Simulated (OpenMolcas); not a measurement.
Run report: F⁵⁺, multiconfigurational calculation

- system: F⁵⁺.
- method: state-averaged SS-CASPT2, IPEA shift 0.25, imaginary shift 0.1 hartree, closed shells 1s correlated, active space 2 electrons in the shells 2s 2p 3s 3p, basis ANO-R2, X2C scalar Hamiltonian, spin-orbit coupling by RASSI with atomic mean-field integrals (OpenMolcas)

**Input**
```
&GATEWAY
Coord
1

F 0.0 0.0 0.0
Basis=ANO-R2
Group=XYZ
NoMove
AngMom=0.0 0.0 0.0
AMFI
&SEWARD
&RASSCF
FileOrb=start.orb
Symmetry=1
Spin=3
nActEl=2 0 0
Inactive=1 0
Ras2=1 3
CIRoot=3 3 1
SDav=3
CIMx=300
Iter=120 100
PrWF=0.3
OrbListing=Nothing
MaxOrb=0
Atom
>>> COPY $Project.JobIph JOBPRE
&RASSCF
FileOrb=start.orb
Symmetry=1
Spin=3
nActEl=2 0 0
Inactive=1 0
Ras2=2 6
CIRoot=3 3 1
SDav=16
CIMx=300
Iter=120 100
PrWF=0.3
OrbListing=Nothing
MaxOrb=0
Atom
>>> COPY $Project.JobIph JOB001
&RASSCF
FileOrb=start.orb
Symmetry=1
Spin=1
nActEl=2 0 0
Inactive=1 0
Ras2=2 6
CIRoot=7 7 1
SDav=24
CIMx=300
Iter=120 100
PrWF=0.3
OrbListing=Nothing
MaxOrb=0
Atom
>>> COPY $Project.JobIph JOB002
&RASSCF
FileOrb=start.orb
Symmetry=2
Spin=3
nActEl=2 0 0
Inactive=1 0
Ras2=2 6
CIRoot=3 3 1
SDav=12
CIMx=300
Iter=120 100
PrWF=0.3
OrbListing=Nothing
MaxOrb=0
Atom
>>> COPY $Project.JobIph JOB003
&RASSCF
FileOrb=start.orb
Symmetry=2
Spin=1
nActEl=2 0 0
Inactive=1 0
Ras2=2 6
CIRoot=3 3 1
SDav=12
CIMx=300
Iter=120 100
PrWF=0.3
OrbListing=Nothing
MaxOrb=0
Atom
>>> COPY $Project.JobIph JOB004
&RASSI
NrOfJobIphs=4 3 6 3 3
1 2 3
1 2 3 4 5 6
1 2 3
1 2 3
IphNames
JOB001
JOB002
JOB003
JOB004
EJob
SpinOrbit
DIPRint=1.0
SOCoupling=1000.0
Subsets=2
MEES
Property=10
'ANGMOM' 1 'ANGMOM' 2 'ANGMOM' 3 'MLTPL  1' 1 'MLTPL  1' 2 'MLTPL  1' 3
'AMFI' 1 'AMFI' 2 'AMFI' 3 'MLTPL  2' 6
SOProperty=3
'ANGMOM' 1 'ANGMOM' 2 'ANGMOM' 3
>>> COPY JOB001 $Project.JobIph
&CASPT2
Multistate=3 1 2 3
Frozen=0 0
IPEA=0.25
Imaginary=0.1
MaxIter=60
WThr=0.0 0.3 0.05
PrWF=0.5
NoMix
>>> COPY JOB002 $Project.JobIph
&CASPT2
Multistate=6 1 2 3 4 5 6
Frozen=0 0
IPEA=0.25
Imaginary=0.1
MaxIter=60
WThr=0.0 0.3 0.05
PrWF=0.5
NoMix
>>> COPY JOB003 $Project.JobIph
&CASPT2
Multistate=3 1 2 3
Frozen=0 0
IPEA=0.25
Imaginary=0.1
MaxIter=60
WThr=0.0 0.3 0.05
PrWF=0.5
NoMix
>>> COPY JOB004 $Project.JobIph
&CASPT2
Multistate=3 1 2 3
Frozen=0 0
IPEA=0.25
Imaginary=0.1
MaxIter=60
WThr=0.0 0.3 0.05
PrWF=0.5
NoMix
```

The file start.orb holds starting orbitals from an earlier step. A driver script formed the levels outside the program, from RASSI's spin-orbit matrix and the CASPT2 energies (for multi-state variants, the effective Hamiltonian), averaged over the components of each term or state. The log and the time are those of the CASPT2 step.

Hardware: 1 CPU thread, shared host.

**Log (extracts)**
```
--- CASPT2 ---
Orbital specifications:
      -----------------------

      Symmetry species                           1   2
                                                ag  au
      Frozen orbitals                            0   0
      Inactive orbitals                          1   0
      Active orbitals                            2   6
      Secondary orbitals                        11  13
      Deleted orbitals                           0   0
      Number of basis functions                 14  19
Type of calculation                        MS-CASPT2
      Fock operator                              state-specific
      IPEA shift                                 0.25
      Real shift                                 0.00
      Imaginary shift                            0.10
      The input orbitals will be transformed to quasi-canonical
Reference energy:         -86.9694469881
      E2 (Non-variational):      -0.0187519777
      Shift correction:          -0.0000006008
      E2 (Variational):          -0.0187525785
      Total energy:             -86.9881995666
      Residual norm:              0.0000007728
      Reference weight:           0.99919
      Contributions to the CASPT2 correlation energy
      Active & Virtual Only:         -0.0056931574
      One Inactive Excited:          -0.0075798927
      Two Inactive Excited:          -0.0054789275
Reference energy:         -86.9694469881
      E2 (Non-variational):      -0.0187525040
      Shift correction:          -0.0000006008
      E2 (Variational):          -0.0187531048
      Total energy:             -86.9882000929
      Residual norm:              0.0000007726
      Reference weight:           0.99919
      Contributions to the CASPT2 correlation energy
      Active & Virtual Only:         -0.0056931569
      One Inactive Excited:          -0.0075804195
      Two Inactive Excited:          -0.0054789275
::    CASPT2 Root  1     Total energy:    -86.98819957
::    CASPT2 Root  2     Total energy:    -86.98820009
::    CASPT2 Root  3     Total energy:    -86.98820006
::    MS-CASPT2 Root  1     Total energy:    -86.98820009
::    MS-CASPT2 Root  2     Total energy:    -86.98820006
::    MS-CASPT2 Root  3     Total energy:    -86.98819957
--- CASPT2 ---
Orbital specifications:
      -----------------------

      Symmetry species                           1   2
                                                ag  au
      Frozen orbitals                            0   0
      Inactive orbitals                          1   0
      Active orbitals                            2   6
      Secondary orbitals                        11  13
      Deleted orbitals                           0   0
      Number of basis functions                 14  19
Type of calculation                        MS-CASPT2
      Fock operator                              state-specific
      IPEA shift                                 0.25
      Real shift                                 0.00
      Imaginary shift                            0.10
      The input orbitals will be transformed to quasi-canonical
Reference energy:         -88.1272297724
      E2 (Non-variational):      -0.0122272002
      Shift correction:          -0.0000002971
      E2 (Variational):          -0.0122274973
      Total energy:             -88.1394572697
      Residual norm:              0.0000000696
      Reference weight:           0.99954
      Contributions to the CASPT2 correlation energy
      Active & Virtual Only:         -0.0030860961
      One Inactive Excited:          -0.0037424495
      Two Inactive Excited:          -0.0053986547
Reference energy:         -86.8300093694
      E2 (Non-variational):      -0.0491562024
      Shift correction:          -0.0000176771
      E2 (Variational):          -0.0491738795
      Total energy:             -86.8791832489
      Residual norm:              0.0000006570
      Reference weight:           0.99263
      Contributions to the CASPT2 correlation energy
      Active & Virtual Only:         -0.0370586979
      One Inactive Excited:          -0.0066141820
      Two Inactive Excited:          -0.0054833225
::    CASPT2 Root  1     Total energy:    -88.13945727
::    CASPT2 Root  2     Total energy:    -86.87918325
::    CASPT2 Root  3     Total energy:    -86.87918214
::    CASPT2 Root  4     Total energy:    -86.87918222
::    CASPT2 Root  5     Total energy:    -86.87918208
::    CASPT2 Root  6     Total energy:    -86.87918309
::    MS-CASPT2 Root  1     Total energy:    -88.13945727
::    MS-CASPT2 Root  2     Total energy:    -86.87918403
::    MS-CASPT2 Root  3     Total energy:    -86.87918312
::    MS-CASPT2 Root  4     Total energy:    -86.87918227
::    MS-CASPT2 Root  5     Total energy:    -86.87918171
::    MS-CASPT2 Root  6     Total energy:    -86.87918164
--- CASPT2 ---
Orbital specifications:
      -----------------------

      Symmetry species                           1   2
                                                ag  au
      Frozen orbitals                            0   0
      Inactive orbitals                          1   0
      Active orbitals                            2   6
      Secondary orbitals                        11  13
      Deleted orbitals                           0   0
      Number of basis functions                 14  19
Type of calculation                        MS-CASPT2
      Fock operator                              state-specific
      IPEA shift                                 0.25
      Real shift                                 0.00
      Imaginary shift                            0.10
      The input orbitals will be transformed to quasi-canonical
Reference energy:         -87.6803310003
      E2 (Non-variational):      -0.0149600092
      Shift correction:          -0.0000016619
      E2 (Variational):          -0.0149616712
      Total energy:             -87.6952926715
      Residual norm:              0.0000003047
      Reference weight:           0.99893
      Contributions to the CASPT2 correlation energy
      Active & Virtual Only:         -0.0055055491
      One Inactive Excited:          -0.0041473606
      Two Inactive Excited:          -0.0053070996
Reference energy:         -87.6803310003
      E2 (Non-variational):      -0.0149600087
      Shift correction:          -0.0000016619
      E2 (Variational):          -0.0149616707
      Total energy:             -87.6952926710
      Residual norm:              0.0000003047
      Reference weight:           0.99893
      Contributions to the CASPT2 correlation energy
      Active & Virtual Only:         -0.0055055486
      One Inactive Excited:          -0.0041473606
      Two Inactive Excited:          -0.0053070996
::    CASPT2 Root  1     Total energy:    -87.69529267
::    CASPT2 Root  2     Total energy:    -87.69529267
::    CASPT2 Root  3     Total energy:    -87.69529267
::    MS-CASPT2 Root  1     Total energy:    -87.69529267
::    MS-CASPT2 Root  2     Total energy:    -87.69529267
::    MS-CASPT2 Root  3     Total energy:    -87.69529267
--- CASPT2 ---
Orbital specifications:
      -----------------------

      Symmetry species                           1   2
                                                ag  au
      Frozen orbitals                            0   0
      Inactive orbitals                          1   0
      Active orbitals                            2   6
      Secondary orbitals                        11  13
      Deleted orbitals                           0   0
      Number of basis functions                 14  19
Type of calculation                        MS-CASPT2
      Fock operator                              state-specific
      IPEA shift                                 0.25
      Real shift                                 0.00
      Imaginary shift                            0.10
      The input orbitals will be transformed to quasi-canonical
Reference energy:         -87.2219747267
      E2 (Non-variational):      -0.0544468561
      Shift correction:          -0.0000119883
      E2 (Variational):          -0.0544588444
      Total energy:             -87.2764335711
      Residual norm:              0.0000002225
      Reference weight:           0.99319
      Contributions to the CASPT2 correlation energy
      Active & Virtual Only:         -0.0420512719
      One Inactive Excited:          -0.0070368510
      Two Inactive Excited:          -0.0053587333
Reference energy:         -87.2219747267
      E2 (Non-variational):      -0.0544468585
      Shift correction:          -0.0000119883
      E2 (Variational):          -0.0544588468
      Total energy:             -87.2764335735
      Residual norm:              0.0000002225
      Reference weight:           0.99319
      Contributions to the CASPT2 correlation energy
      Active & Virtual Only:         -0.0420512744
      One Inactive Excited:          -0.0070368509
      Two Inactive Excited:          -0.0053587333
::    CASPT2 Root  1     Total energy:    -87.27643357
::    CASPT2 Root  2     Total energy:    -87.27643357
::    CASPT2 Root  3     Total energy:    -87.27643357
::    MS-CASPT2 Root  1     Total energy:    -87.27643357
::    MS-CASPT2 Root  2     Total energy:    -87.27643357
::    MS-CASPT2 Root  3     Total energy:    -87.27643357
```

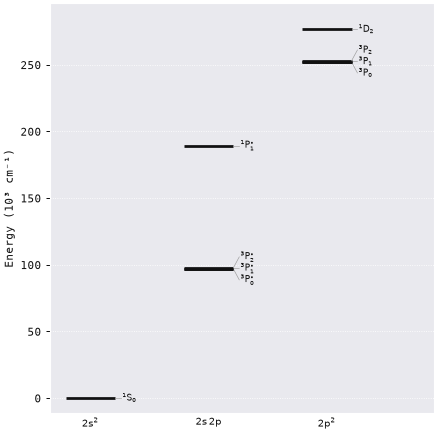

**Figure 1.** Level diagram of F⁵⁺. The lowest level is 2s² ¹S₀. The first excited level, 2s 2p ³P°₀, lies at 96,900 cm⁻¹. It is also the lowest level of opposite parity. The leading LS term holds 100 % of a level on average.

| Configuration | Level | E (cm⁻¹) | LS purity (%) |
| --- | --- | --- | --- |
| 2s² | ¹S₀ | 0 | 100 |
| 2s 2p | ³P°₀ | 96,930 | 100 |
| 2s 2p | ³P°₁ | 97,210 | 100 |
| 2s 2p | ³P°₂ | 97,760 | 100 |
| 2s 2p | ¹P°₁ | 189,400 | 100 |
| 2p² | ³P₀ | 252,100 | 100 |
| 2p² | ³P₁ | 252,400 | 100 |
| 2p² | ³P₂ | 252,900 | 100 |
| 2p² | ¹D₂ | 276,600 | 100 |

**Key numbers**

| quantity | value |
| --- | --- |
| outcome | converged |
| lowest level | 2s² ¹S₀ |
| first excited level | 2s 2p ³P°₀, 96,932 cm⁻¹ |
| energy of the lowest spin-free term | −88.13946 hartree |
| energy of the lowest spin-orbit level | −88.13946 hartree |
| CASPT2 correlation energy | −0.0122 hartree |
| largest spread among components of a term | 0.3 cm⁻¹ |
| lowest reference weight | 0.993 |
| wall time | 2.5 s |

**Notes**

The run is of multi-state type; this report uses its single-state energies. To bear in mind: extra active shells serve correlation only, their own levels not computed; only configurations of the active space are included.
